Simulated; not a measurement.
## STM study: ZrSi(001) (Cmcm bulk, 6 atomic planes (those closer than 0.6 Å count as one), 10 Å, ZrSi-terminated)

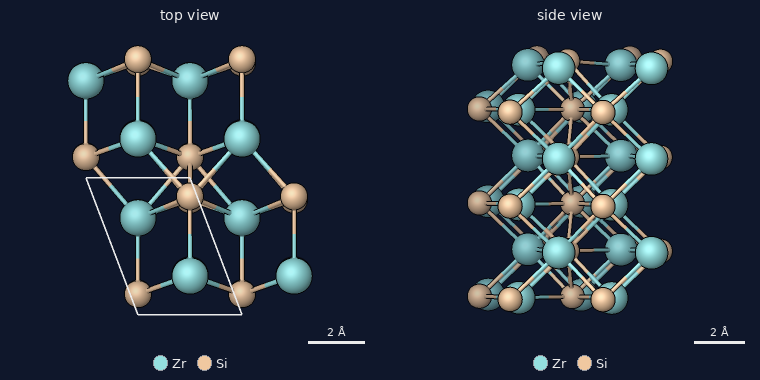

The relaxed structure from above and from the side.

The calculation used DFT PBE, scalar-relativistic, plane waves, PAW. Cutoff 420 eV, 17 × 12 k-points, Gaussian smearing 0.1 eV, dipole correction. The slab is a cut without reconstruction beyond its cell, at the source's lattice constants, with its lower half held fixed and the rest relaxed. No spin polarisation. The run warns that the functional's potential is rough in the thin density of the vacuum, where the tip is; weak contrasts and barriers may feel it.

Images follow the Tersoff–Hamann model: the current is the local density of the sample's states between the Fermi level and the bias, at the tip's centre. Bias windows are sharp sums over the levels of the k mesh.

Input file:

```yaml
crystal:
  lattice:
    - [3.764, 0.0, 0.0]
    - [-1.882, 4.9585, 0.0]
    - [0.0, 0.0, 27.3700001668]
  atoms:
    - { symbol: Zr, position: [0.3544, 0.7088, 0.328827181] }
    - { symbol: Si, position: [0.0776, 0.1552, 0.328827181] }
    - { symbol: Zr, position: [0.6456, 0.2912, 0.3972963106] }
    - { symbol: Si, position: [0.9224, 0.8448, 0.3972963106] }
    - { symbol: Zr, position: [0.3544, 0.7088, 0.4657654402] }
    - { symbol: Si, position: [0.0776, 0.1552, 0.4657654402] }
    - { symbol: Zr, position: [0.6426236775, 0.2846383835, 0.5351719478] }
    - { symbol: Si, position: [0.9192009866, 0.8389485621, 0.5350753358] }
    - { symbol: Zr, position: [0.3533049442, 0.7068836165, 0.6051145384] }
    - { symbol: Si, position: [0.0759036219, 0.1508141891, 0.6038670844] }
    - { symbol: Zr, position: [0.642235198, 0.2832197061, 0.6682061788] }
    - { symbol: Si, position: [0.9315736322, 0.8639823517, 0.6759782848] }
basis:
  ecutwfc: 420.0
  fft_grid_basis: typed
kpoints:
  mp_grid: { grid: [17, 12, 1] }
hamiltonian:
  xc: pbe
  pseudopotentials: { kind: paw }
scf:
  occupations: { method: gaussian, width: 0.1 }
output:
  forces: true
  eigenvalues: true
  band_densities:
    - { e_range: [-2.0, -1.0] }
    - { e_range: [-1.0, -0.5] }
    - { e_range: [-0.5, -0.25] }
    - { e_range: [-0.25, 0.0] }
    - { e_range: [0.0, 0.25] }
    - { e_range: [0.25, 0.5] }
    - { e_range: [0.5, 1.0] }
    - { e_range: [1.0, 1.5] }
  band_residual_tolerance: 1.0e-05
  write_potential: true
  elf: true
  write_density: true
  volumetric_format: npy
efield:
  axis: 3
  dipole_correction: true
  ramp_width: 0.04
checkpoint:
  read: start.run
  write: ck
  compress: false
  write_wavefunctions: false
  write_every: 100000
```

Launched as:

```sh
dft run input.yaml --threads 1 --pin off --max-ram 2211MiB --backend cpu --events-out ev --progress --plain --runs-dir out
```

Cost without the relaxation before it: 19 min on 1 thread of Arm Neoverse V1, with other jobs on the host, peak memory 2 GiB.

## 1. One image

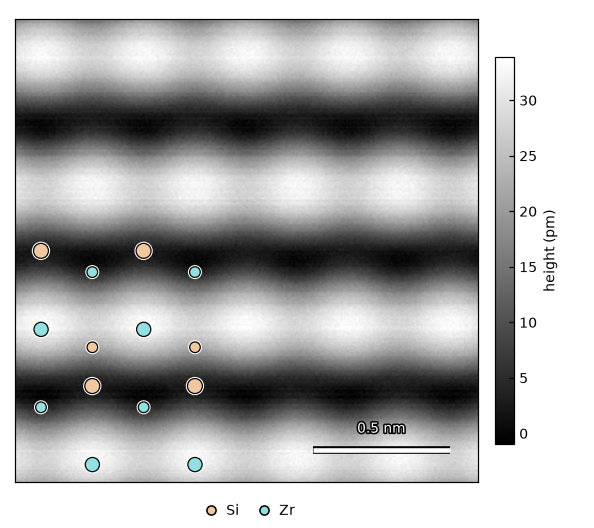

Constant-current image at a set point of 7.4 × 10⁻⁵ e/Å³ of this surface, sample bias +1.50 V. The atoms seen from above are drawn over one corner (deeper ones smaller). Noise was added to mimic a scan.

**What lies under the maxima and minima of this image?**

The brightest spots lie over the top Zr atoms; the darkest points are over the sites above the Zr atoms 1.9 Å below the top plane. The corrugation is 33 pm at a mean tip height of 5.0 Å.

## 2. Approach curves

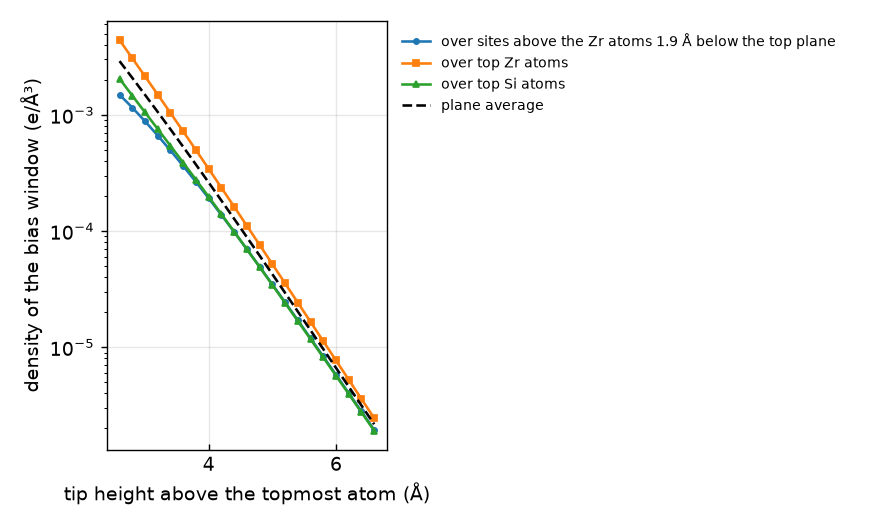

Approach curves over this surface at a sample bias of +1.00 V.

**Estimate the decay constant and the apparent barrier, and compare with the vacuum level, which the run puts 3.55 eV above zero bias.**

Near 4 Å the plane average falls as exp(−1.78 z/Å), a factor of 5.9 per ångström, which gives an apparent barrier of 3.0 eV (0.952 eV Å² times the slope squared). The upper edge of the window lies 2.55 eV under the vacuum level. The apparent barrier is above 2.55 eV. At 4 Å the 0.50 eV of states nearest the upper edge carry 72 % of the density.

## 3. States by depth

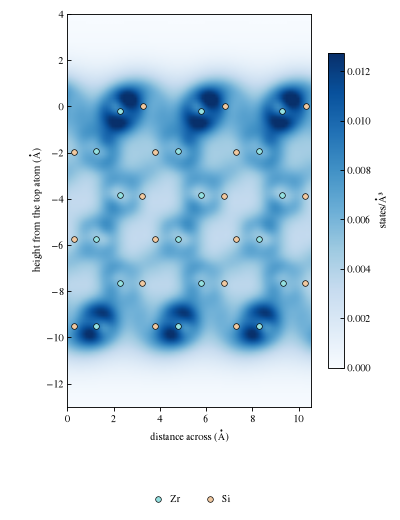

Density of all states between −0.50 and −0.25 eV (zero: the Fermi level) of this surface: side view, averaged along the second cell vector.

The picture shows the smooth PAW orbitals' density alone; the shares below count all of it.

**Where in the slab do these states sit?**

The window holds 1.6 states per cell. Shares by plane (space cut midway between planes), top to bottom: ZrSi 24 %, ZrSi 15 %, ZrSi 12 %, ZrSi 13 %, ZrSi 13 %, ZrSi 23 %; the outer planes' shares include the vacuum, and density in a gap between layers is shared out between the planes on either side. The outer planes of both faces hold more than their share.

## 4. Bias series

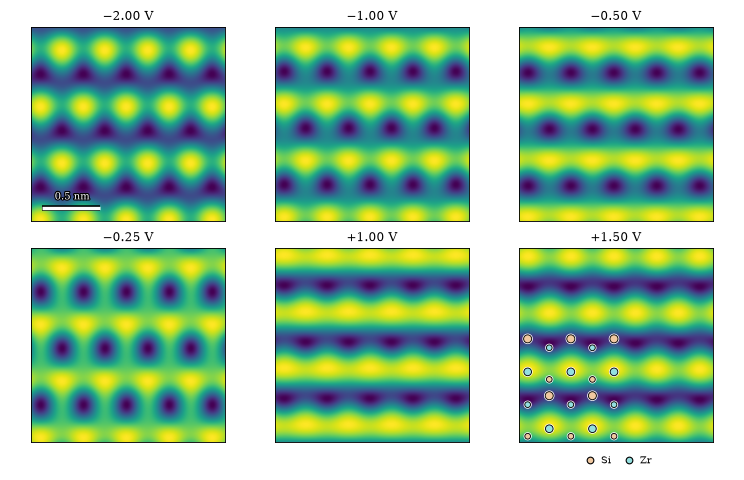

Constant-current images of this surface at 6 sample biases, each on its own colour scale; the last has the atoms seen from above drawn over one corner (deeper ones smaller).

**How do the images change with bias?**

```csv
bias,set point (e/Å³),corrugation,brightest over
−2.00 V,6.1 × 10⁻⁵,38 pm,points 1.1 Å to the side of the top Si atoms
−1.00 V,3.7 × 10⁻⁵,31 pm,points 1.2 Å to the side of the top Si atoms
−0.50 V,2.9 × 10⁻⁵,32 pm,points 1.2 Å to the side of the top Si atoms
−0.25 V,1.0 × 10⁻⁵,26 pm,points 1.2 Å to the side of the top Si atoms
+1.00 V,2.6 × 10⁻⁴,41 pm,top Zr atoms
+1.50 V,4.4 × 10⁻⁴,50 pm,top Zr atoms
```

The slab has states at the Fermi level, so this model gives a current down to small biases. Its work function (top face) is 3.55 eV.
